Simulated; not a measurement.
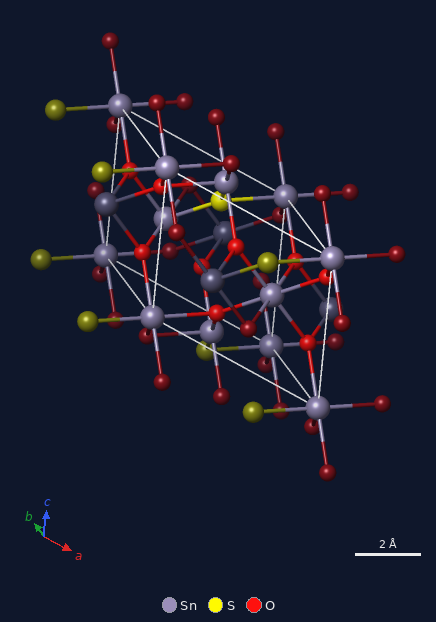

Fig. 1: The input geometry (ball-and-stick view of the cell of the calculation, seen slightly off an axis; neighbours outside the cell are drawn fainter). An atom can appear more than once, as a periodic image. Near neighbours in the periodic cell (some may lie outside the picture): Sn has 4 O at 2.09 Å and 1 S at 2.09 Å; Sn has 6 O at 2.09 Å; S has 3 Sn at 2.09 Å; O has 3 Sn at 2.09 Å.

# Geometry relaxation, with input and output: Sn$_{4}$SO$_{6}$ (part 1 of 2)

The run: geometry relaxation of Sn$_{4}$SO$_{6}$ (defect cell, 11 atoms in the cell). Method and program: DFT PBE, scalar-relativistic, plane waves, PAW, no spin polarisation.

The structure derives from a Materials Project entry. It belongs to a series of runs on one base structure; here: S on a O site beside a O vacancy, charge +0, atoms relaxed.

The input
```yaml
crystal:
  lattice:
    - [0.0, 4.8271903445, -3.2381522549]
    - [0.0, -4.8271903445, -3.2381522549]
    - [-4.8271903445, 0.0, 3.2381522549]
  atoms:
    - { symbol: Sn, position: [0.25, 0.75, 0.5] }
    - { symbol: Sn, position: [0.75, 0.25, 0.5] }
    - { symbol: Sn, position: [0.5, 0.5, 1.0] }
    - { symbol: Sn, position: [1.0, 1.0, 1.0] }
    - { symbol: S, position: [0.5565765231, 0.75, 0.8065765231] }
    - { symbol: O, position: [0.0565765231, 0.25, 0.8065765231] }
    - { symbol: O, position: [0.4434234769, 0.25, 0.1934234769] }
    - { symbol: O, position: [0.5, 0.1934234769, 0.6934234769] }
    - { symbol: O, position: [0.0, 0.6934234769, 0.6934234769] }
    - { symbol: O, position: [0.5, 0.8065765231, 0.3065765231] }
    - { symbol: O, position: [0.0, 0.3065765231, 0.3065765231] }
basis:
  ecutwfc: 420
  xc_grid: 2
kpoints:
  mp_grid: { grid: [3, 3, 3], shift: [0.0, 0.0, 0.0] }
hamiltonian:
  xc: pbe
scf:
  occupations: { method: gaussian, width: 0.02 }
output:
  forces: true
  stress: false
  eigenvalues: true
  write_density: true
  write_potential: true
  elf: true
  volumetric_format: npy
relax:
  adjacent_minimum: "off"
  f_tol: 0.02
  max_steps: 60
```

Hardware: 4 threads of Arm Neoverse V2, 24 GiB of memory available, shared host.

Launch command:
```bash
dft run input.yaml --threads 4 --pin off --max-ram 10240MiB --backend cpu --events-out ev --progress --plain --runs-dir out
```

The program's output
```
Engine: dft, aarch64-unknown-linux-gnu
Pseudopotentials: kind: paw
Pseudopotential: Sn, paw, valence charge 14, recommended cutoff 420 eV (normal), Sn.paw
Pseudopotential: S, paw, valence charge 6, recommended cutoff 420 eV (normal), S.paw
Pseudopotential: O, paw, valence charge 6, recommended cutoff 420 eV (normal), O.paw
Functional definition: PBE
  parameter kappa = 0.804
  parameter beta = 0.06672455060314922
  exchange = pbe_x(kappa = kappa, mu = beta*pi^2/3)
  correlation = pbe_c(beta = beta)
Crystal: 11 atoms, lattice volume = 150.909 Å³
Basis set: ecut = 420 eV, 2975 PW (Γ), exchange–correlation on 80×80×80 points (8 copies of the dense FFT grid, shifted against one another)
Bands: 60, of which v1, the nominal top of the filled ones, is band 49 counted from 1 (48 counted from 0)
Symmetry: 4 space group operations
Space group: Imm2 (ITA 44), of the structure as read, at distance tolerance 5.3e-5 Å
k-points: 8 of 27 (time reversal used)
Non-local potential: Sn, projectors of the file, l = 0: 2, l = 1: 2, l = 2: 2, l = 3: 2
Non-local potential: S, projectors of the file, l = 0: 2, l = 1: 2, l = 2: 2
Non-local potential: O, projectors of the file, l = 0: 2, l = 1: 2, l = 2: 1
PAW form: soft (Blöchl's): semilocal exchange-correlation on the pseudo side does not see the compensation charge
PAW one-centre angular grid: Sn, 590 points (default); XC on 64 Gauss nodes
PAW one-centre angular grid: S, 110 points (default); XC on 64 Gauss nodes
PAW one-centre angular grid: O, 110 points (default); XC on 64 Gauss nodes
Initial density: superposition of atomic densities (neutral atoms: chi_scale 0, normalization atom), corrected by the library's trained network
Initial wavefunctions: pseudopotential atomic-orbital guess
Functional: x = pbe(κ = 0.804, μ = 0.2195149727645171), c = pbe(β = 0.06672455060314922)
SCF iter   1: F=—  HF=-28397.191308 eV  |F-HF|=—  |Δ(HF+E_count)|=         —  Δρ=4.59e-3  dr2=2.83e-2  ethr=1.77e-3  ⟨swp⟩=7.9  Hψ=2188  notcnv=0  defer=6
preconditioner: auto → Resta (q_TF=auto, 2.539 Å⁻¹)  ε∞=3.6  [insulator: Δε(μ)=0.768 eV  Ē_g=18.613 eV  σ=0.020 eV  W_gap=1.00  n_scr=42 (ndim 8)  ℏωp=29.9 eV  f_vac=0.020  D(μ)=0.00/eV (n_scr^D=0)  ε∞_Penn≈3.6]
SCF iter   2: F=—  HF=-28397.184730 eV  |F-HF|=—  |Δ(HF+E_count)|=   6.58e-3  Δρ=2.48e-3  dr2=8.90e-3  ethr=2.89e-5  ⟨swp⟩=3.0  Hψ=861  notcnv=0  defer=46
SCF iter   3: F=—  HF=-28397.183596 eV  |F-HF|=—  |Δ(HF+E_count)|=   1.13e-3  Δρ=1.68e-3  dr2=4.11e-3  ethr=9.08e-6  ⟨swp⟩=2.0  Hψ=668  notcnv=0  defer=46
SCF iter   4: F=—  HF=-28397.182760 eV  |F-HF|=—  |Δ(HF+E_count)|=   8.35e-4  Δρ=3.12e-4  dr2=1.56e-4  ethr=4.20e-6  ⟨swp⟩=2.0  Hψ=656  notcnv=0  defer=46
SCF iter   5: F=—  HF=-28397.182740 eV  |F-HF|=—  |Δ(HF+E_count)|=   1.98e-5  Δρ=1.11e-4  dr2=1.43e-5  ethr=1.59e-7  ⟨swp⟩=2.0  Hψ=638  notcnv=0  defer=46
SCF iter   6: F=-28397.182745 eV  HF=-28397.182746 eV  |F-HF|=3.28e-7  |Δ(HF+E_count)|=   5.15e-6  Δρ=4.07e-5  dr2=1.99e-6  ethr=1.02e-8  ⟨swp⟩=20.1  Hψ=4538  notcnv=0
SCF 1 converged in 6 iterations: F = -28397.182745 eV  dr2 = 1.99e-6
  greatest PAW one-centre occupation: 0.996 electrons in one spin orbital (limit 2), on the Sn atom at site 1 (counted from 0), in its partial waves of l = 2
relax step   1: F+E_penalty+E_count = -28397.18274525 eV  Δ(F+E_penalty+E_count) = +0.000e0 eV  max|allowed force component| = 6.523e0 eV/Å  Δτ_max = 0.0000 Å  (6 SCF iters, dr2 threshold 1.00e-5 eV, accepted)
Initial density: handed on by an earlier stage of this run
Initial wavefunctions: those handed on with the density
iter 1 solved again at ethr=4.06e-4 eV; its pass at ethr=3.10e-3 eV (dr2=3.98e-1 eV) is discarded
SCF iter   1: F=—  HF=-28399.816422 eV  |F-HF|=—  |Δ(HF+E_count)|=         —  Δρ=2.04e-2  dr2=3.99e-1  ethr=4.06e-4  ⟨swp⟩=1.2  Hψ=2111  notcnv=0  defer=26
preconditioner: auto → Resta (q_TF=auto, 2.539 Å⁻¹)  ε∞=3.6  [insulator: Δε(μ)=1.071 eV  Ē_g=18.669 eV  σ=0.020 eV  W_gap=1.00  n_scr=42 (ndim 8)  ℏωp=29.9 eV  f_vac=0.014  D(μ)=0.00/eV (n_scr^D=0)  ε∞_Penn≈3.6]
SCF iter   2: F=—  HF=-28399.676040 eV  |F-HF|=—  |Δ(HF+E_count)|=   1.40e-1  Δρ=8.14e-3  dr2=5.29e-2  ethr=4.06e-4  ⟨swp⟩=3.0  Hψ=935  notcnv=0  defer=26
SCF iter   3: F=—  HF=-28399.661305 eV  |F-HF|=—  |Δ(HF+E_count)|=   1.47e-2  Δρ=2.20e-3  dr2=6.23e-3  ethr=5.40e-5  ⟨swp⟩=2.5  Hψ=910  notcnv=0  defer=34
SCF iter   4: F=—  HF=-28399.661260 eV  |F-HF|=—  |Δ(HF+E_count)|=   4.47e-5  Δρ=1.08e-3  dr2=1.66e-3  ethr=6.36e-6  ⟨swp⟩=2.0  Hψ=772  notcnv=0  defer=34
SCF iter   5: F=—  HF=-28399.660965 eV  |F-HF|=—  |Δ(HF+E_count)|=   2.95e-4  Δρ=3.52e-4  dr2=1.60e-4  ethr=1.69e-6  ⟨swp⟩=2.0  Hψ=718  notcnv=0  defer=34
SCF iter   6: F=—  HF=-28399.660974 eV  |F-HF|=—  |Δ(HF+E_count)|=   9.26e-6  Δρ=1.38e-4  dr2=2.55e-5  ethr=1.02e-7  ⟨swp⟩=18.5  Hψ=4837  notcnv=0
SCF iter   7: F=-28399.660976 eV  HF=-28399.660976 eV  |F-HF|=5.09e-7  |Δ(HF+E_count)|=   2.24e-6  Δρ=5.93e-5  dr2=4.69e-6  ethr=2.60e-8  ⟨swp⟩=14.4  Hψ=4617  notcnv=0
SCF 2 converged in 7 iterations: F = -28399.660976 eV  dr2 = 4.69e-6
relax step   2: F+E_penalty+E_count = -28399.66097586 eV  Δ(F+E_penalty+E_count) = -2.478e0 eV  max|allowed force component| = 3.447e0 eV/Å  Δτ_max = 0.1949 Å  (7 SCF iters, dr2 threshold 1.00e-4 eV, accepted)
iter 1 solved again at ethr=2.19e-4 eV; its pass at ethr=3.10e-3 eV (dr2=2.15e-1 eV) is discarded
SCF iter   1: F=—  HF=-28400.610993 eV  |F-HF|=—  |Δ(HF+E_count)|=         —  Δρ=1.59e-2  dr2=2.17e-1  ethr=2.19e-4  ⟨swp⟩=1.8  Hψ=1888  notcnv=0  defer=30
preconditioner: auto → Resta (q_TF=auto, 2.539 Å⁻¹)  ε∞=3.6  [insulator: Δε(μ)=1.078 eV  Ē_g=18.500 eV  σ=0.020 eV  W_gap=1.00  n_scr=42 (ndim 8)  ℏωp=29.9 eV  f_vac=0.007  D(μ)=0.00/eV (n_scr^D=0)  ε∞_Penn≈3.6]
SCF iter   2: F=—  HF=-28400.534757 eV  |F-HF|=—  |Δ(HF+E_count)|=   7.62e-2  Δρ=6.63e-3  dr2=3.33e-2  ethr=2.19e-4  ⟨swp⟩=2.9  Hψ=851  notcnv=0  defer=30
SCF iter   3: F=—  HF=-28400.526045 eV  |F-HF|=—  |Δ(HF+E_count)|=   8.71e-3  Δρ=1.46e-3  dr2=2.92e-3  ethr=3.40e-5  ⟨swp⟩=2.8  Hψ=858  notcnv=0  defer=32
SCF iter   4: F=—  HF=-28400.526152 eV  |F-HF|=—  |Δ(HF+E_count)|=   1.08e-4  Δρ=2.52e-4  dr2=1.68e-4  ethr=2.98e-6  ⟨swp⟩=2.0  Hψ=747  notcnv=0  defer=32
iter 5 did not close the SCF: its close was put off for the readings that it lacked (scf_convergence_deferred on its scf_iter line)
SCF iter   5: F=-28400.526177 eV  HF=-28400.526174 eV  |F-HF|=2.96e-6  |Δ(HF+E_count)|=   2.14e-5  Δρ=6.68e-5  dr2=8.64e-6  ethr=1.71e-7  ⟨swp⟩=2.0  Hψ=744  notcnv=0  defer=32
SCF iter   6: F=-28400.526178 eV  HF=-28400.526179 eV  |F-HF|=4.29e-7  |Δ(HF+E_count)|=   4.81e-6  Δρ=2.68e-5  dr2=1.23e-6  ethr=8.81e-9  ⟨swp⟩=16.5  Hψ=4262  notcnv=0
SCF 3 converged in 6 iterations: F = -28400.526178 eV  dr2 = 1.23e-6
relax step   3: F+E_penalty+E_count = -28400.52617825 eV  Δ(F+E_penalty+E_count) = -8.652e-1 eV  max|allowed force component| = 1.603e0 eV/Å  Δτ_max = 0.1969 Å  (6 SCF iters, dr2 threshold 1.00e-4 eV, accepted)
SCF iter   1: F=—  HF=-28400.816258 eV  |F-HF|=—  |Δ(HF+E_count)|=         —  Δρ=1.34e-2  dr2=1.67e-1  ethr=1.67e-3  ⟨swp⟩=5.2  Hψ=1493  notcnv=0  defer=5
preconditioner: auto → Resta (q_TF=auto, 2.539 Å⁻¹)  ε∞=3.7  [insulator: Δε(μ)=0.536 eV  Ē_g=18.381 eV  σ=0.020 eV  W_gap=1.00  n_scr=42 (ndim 8)  ℏωp=29.9 eV  f_vac=0.002  D(μ)=0.00/eV (n_scr^D=0)  ε∞_Penn≈3.7]
SCF iter   2: F=—  HF=-28400.759929 eV  |F-HF|=—  |Δ(HF+E_count)|=   5.63e-2  Δρ=5.64e-3  dr2=2.59e-2  ethr=1.70e-4  ⟨swp⟩=3.0  Hψ=952  notcnv=0  defer=32
SCF iter   3: F=—  HF=-28400.753087 eV  |F-HF|=—  |Δ(HF+E_count)|=   6.84e-3  Δρ=1.13e-3  dr2=2.06e-3  ethr=2.64e-5  ⟨swp⟩=2.5  Hψ=881  notcnv=0  defer=34
SCF iter   4: F=—  HF=-28400.753143 eV  |F-HF|=—  |Δ(HF+E_count)|=   5.62e-5  Δρ=2.09e-4  dr2=1.35e-4  ethr=2.10e-6  ⟨swp⟩=2.0  Hψ=765  notcnv=0  defer=34
iter 5 did not close the SCF: its close was put off for the readings that it lacked (scf_convergence_deferred on its scf_iter line)
SCF iter   5: F=-28400.753148 eV  HF=-28400.753149 eV  |F-HF|=8.32e-7  |Δ(HF+E_count)|=   5.48e-6  Δρ=6.79e-5  dr2=9.90e-6  ethr=1.37e-7  ⟨swp⟩=2.0  Hψ=799  notcnv=0  defer=34
SCF iter   6: F=-28400.753150 eV  HF=-28400.753150 eV  |F-HF|=2.76e-8  |Δ(HF+E_count)|=   1.85e-6  Δρ=2.71e-5  dr2=1.41e-6  ethr=1.01e-8  ⟨swp⟩=16.2  Hψ=4189  notcnv=0
SCF 4 converged in 6 iterations: F = -28400.753150 eV  dr2 = 1.41e-6
relax step   4: F+E_penalty+E_count = -28400.75315040 eV  Δ(F+E_penalty+E_count) = -2.270e-1 eV  max|allowed force component| = 5.113e-1 eV/Å  Δτ_max = 0.1806 Å  (6 SCF iters, dr2 threshold 1.00e-4 eV, accepted)
SCF iter   1: F=—  HF=-28400.775079 eV  |F-HF|=—  |Δ(HF+E_count)|=         —  Δρ=3.98e-3  dr2=1.57e-2  ethr=1.44e-4  ⟨swp⟩=4.2  Hψ=1049  notcnv=0  defer=32
preconditioner: auto → Resta (q_TF=auto, 2.539 Å⁻¹)  ε∞=3.6  [insulator: Δε(μ)=0.640 eV  Ē_g=18.393 eV  σ=0.020 eV  W_gap=1.00  n_scr=42 (ndim 8)  ℏωp=29.9 eV  f_vac=0.006  D(μ)=0.00/eV (n_scr^D=0)  ε∞_Penn≈3.6]
SCF iter   2: F=—  HF=-28400.771009 eV  |F-HF|=—  |Δ(HF+E_count)|=   4.07e-3  Δρ=1.83e-3  dr2=2.76e-3  ethr=1.60e-5  ⟨swp⟩=3.4  Hψ=998  notcnv=0  defer=32
SCF iter   3: F=—  HF=-28400.770476 eV  |F-HF|=—  |Δ(HF+E_count)|=   5.32e-4  Δρ=3.38e-4  dr2=1.22e-4  ethr=2.82e-6  ⟨swp⟩=2.2  Hψ=837  notcnv=0  defer=32
iter 4 did not close the SCF: its close was put off for the readings that it lacked (scf_convergence_deferred on its scf_iter line)
SCF iter   4: F=-28400.770486 eV  HF=-28400.770486 eV  |F-HF|=1.91e-7  |Δ(HF+E_count)|=   9.64e-6  Δρ=5.34e-5  dr2=4.98e-6  ethr=1.25e-7  ⟨swp⟩=2.8  Hψ=778  notcnv=0  defer=32
iter 5 did not close the SCF: its close was put off for the readings that it lacked (scf_convergence_deferred on its scf_iter line)
SCF iter   5: F=-28400.770487 eV  HF=-28400.770487 eV  |F-HF|=1.43e-7  |Δ(HF+E_count)|=   8.06e-7  Δρ=1.38e-5  dr2=2.50e-7  ethr=5.08e-9  ⟨swp⟩=2.0  Hψ=830  notcnv=0  defer=32
SCF iter   6: F=-28400.770487 eV  HF=-28400.770487 eV  |F-HF|=1.02e-8  |Δ(HF+E_count)|=   1.94e-7  Δρ=4.56e-6  dr2=3.11e-8  ethr=2.55e-10  ⟨swp⟩=16.6  Hψ=3736  notcnv=0
SCF 5 converged in 6 iterations: F = -28400.770487 eV  dr2 = 3.11e-8
relax step   5: F+E_penalty+E_count = -28400.77048702 eV  Δ(F+E_penalty+E_count) = -1.734e-2 eV  max|allowed force component| = 4.341e-2 eV/Å  Δτ_max = 0.0294 Å  (6 SCF iters, dr2 threshold 2.66e-5 eV, accepted)
SCF iter   1: F=—  HF=-28400.771095 eV  |F-HF|=—  |Δ(HF+E_count)|=         —  Δρ=9.07e-4  dr2=3.68e-4  ethr=1.07e-5  ⟨swp⟩=3.0  Hψ=959  notcnv=0  defer=32
preconditioner: auto → Resta (q_TF=auto, 2.539 Å⁻¹)  ε∞=3.6  [insulator: Δε(μ)=0.651 eV  Ē_g=18.394 eV  σ=0.020 eV  W_gap=1.00  n_scr=42 (ndim 8)  ℏωp=29.9 eV  f_vac=0.005  D(μ)=0.00/eV (n_scr^D=0)  ε∞_Penn≈3.6]
SCF iter   2: F=—  HF=-28400.771069 eV  |F-HF|=—  |Δ(HF+E_count)|=   2.55e-5  Δρ=4.56e-4  dr2=9.34e-5  ethr=3.76e-7  ⟨swp⟩=2.0  Hψ=943  notcnv=0  defer=32
SCF iter   3: F=—  HF=-28400.771101 eV  |F-HF|=—  |Δ(HF+E_count)|=   3.12e-5  Δρ=4.85e-5  dr2=3.10e-6  ethr=9.53e-8  ⟨swp⟩=2.4  Hψ=857  notcnv=0  defer=32
SCF iter   4: F=—  HF=-28400.771101 eV  |F-HF|=—  |Δ(HF+E_count)|=   5.93e-8  Δρ=1.06e-5  dr2=2.00e-7  ethr=3.16e-9  ⟨swp⟩=2.6  Hψ=753  notcnv=0  defer=32
iter 5 did not close the SCF: its close was put off for the readings that it lacked (scf_convergence_deferred on its scf_iter line)
SCF iter   5: F=-28400.771101 eV  HF=-28400.771101 eV  |F-HF|=2.69e-9  |Δ(HF+E_count)|=   2.97e-8  Δρ=2.84e-6  dr2=1.34e-8  ethr=2.04e-10  ⟨swp⟩=2.0  Hψ=840  notcnv=0  defer=32
SCF iter   6: F=-28400.771101 eV  HF=-28400.771101 eV  |F-HF|=5.46e-11  |Δ(HF+E_count)|=   2.66e-9  Δρ=8.95e-7  dr2=1.12e-9  ethr=1.37e-11  ⟨swp⟩=13.6  Hψ=3235  notcnv=0
SCF 6 converged in 6 iterations: F = -28400.771101 eV  dr2 = 1.12e-9
relax step   6: F+E_penalty+E_count = -28400.77110065 eV  Δ(F+E_penalty+E_count) = -6.136e-4 eV  max|allowed force component| = 3.109e-2 eV/Å  Δτ_max = 0.0075 Å  (6 SCF iters, accepted)
SCF iter   1: F=—  HF=-28400.771307 eV  |F-HF|=—  |Δ(HF+E_count)|=         —  Δρ=2.99e-4  dr2=5.28e-5  ethr=4.09e-7  ⟨swp⟩=2.0  Hψ=1049  notcnv=0  defer=32
preconditioner: auto → Resta (q_TF=auto, 2.539 Å⁻¹)  ε∞=3.6  [insulator: Δε(μ)=0.649 eV  Ē_g=18.394 eV  σ=0.020 eV  W_gap=1.00  n_scr=42 (ndim 8)  ℏωp=29.9 eV  f_vac=0.005  D(μ)=0.00/eV (n_scr^D=0)  ε∞_Penn≈3.6]
SCF iter   2: F=—  HF=-28400.771332 eV  |F-HF|=—  |Δ(HF+E_count)|=   2.54e-5  Δρ=1.51e-4  dr2=1.43e-5  ethr=5.39e-8  ⟨swp⟩=2.9  Hψ=904  notcnv=0  defer=32
SCF iter   3: F=—  HF=-28400.771331 eV  |F-HF|=—  |Δ(HF+E_count)|=   1.81e-6  Δρ=1.64e-5  dr2=4.02e-7  ethr=1.46e-8  ⟨swp⟩=2.0  Hψ=719  notcnv=0  defer=32
iter 4 did not close the SCF: its close was put off for the readings that it lacked (scf_convergence_deferred on its scf_iter line)
SCF iter   4: F=-28400.771331 eV  HF=-28400.771331 eV  |F-HF|=1.16e-10  |Δ(HF+E_count)|=   5.57e-9  Δρ=4.19e-6  dr2=3.03e-8  ethr=4.10e-10  ⟨swp⟩=3.0  Hψ=913  notcnv=0  defer=32
iter 5 did not close the SCF: its close was put off for the readings that it lacked (scf_convergence_deferred on its scf_iter line)
SCF iter   5: F=-28400.771331 eV  HF=-28400.771331 eV  |F-HF|=3.75e-10  |Δ(HF+E_count)|=   6.36e-9  Δρ=9.67e-7  dr2=1.58e-9  ethr=3.10e-11  ⟨swp⟩=2.0  Hψ=775  notcnv=0  defer=32
SCF iter   6: F=-28400.771331 eV  HF=-28400.771331 eV  |F-HF|=3.64e-12  |Δ(HF+E_count)|=  8.69e-10  Δρ=3.23e-7  dr2=1.33e-10  ethr=1.61e-12  ⟨swp⟩=11.5  Hψ=3066  notcnv=0
SCF 7 converged in 6 iterations: F = -28400.771331 eV  dr2 = 1.33e-10
relax step   7: F+E_penalty+E_count = -28400.77133065 eV  Δ(F+E_penalty+E_count) = -2.300e-4 eV  max|allowed force component| = 2.681e-3 eV/Å  Δτ_max = 0.0024 Å  (6 SCF iters, accepted)
```

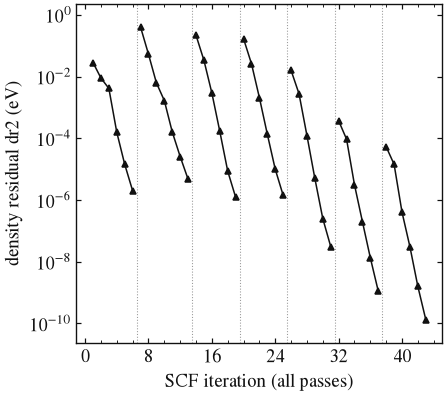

Fig. 2: Convergence of the self-consistent field: density residual dr2 against the SCF iteration. The dotted lines part the SCF passes of the relaxation: geometry steps, rejected trials and re-solves on a re-selected basis. The 7 passes take 6 to 7 iterations each, 43 in all.

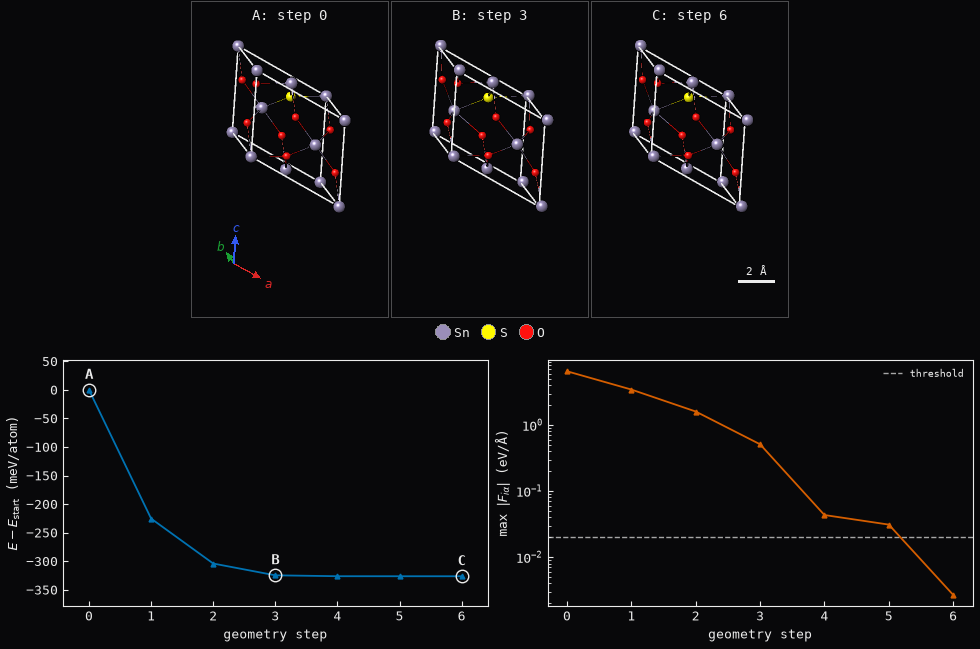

Fig. 3: Frames of the relaxation (ball-and-stick view of the cell of the calculation, seen slightly off an axis) above the curves, on which the letters mark them (the first geometry is step 0 here and step 1 in the log).

Timing: the PBE relaxation behind this (11 atoms in its input) needed 21 s of wall time on 4 threads of Arm Neoverse V2. The machine was shared with other jobs. The program was a development build.
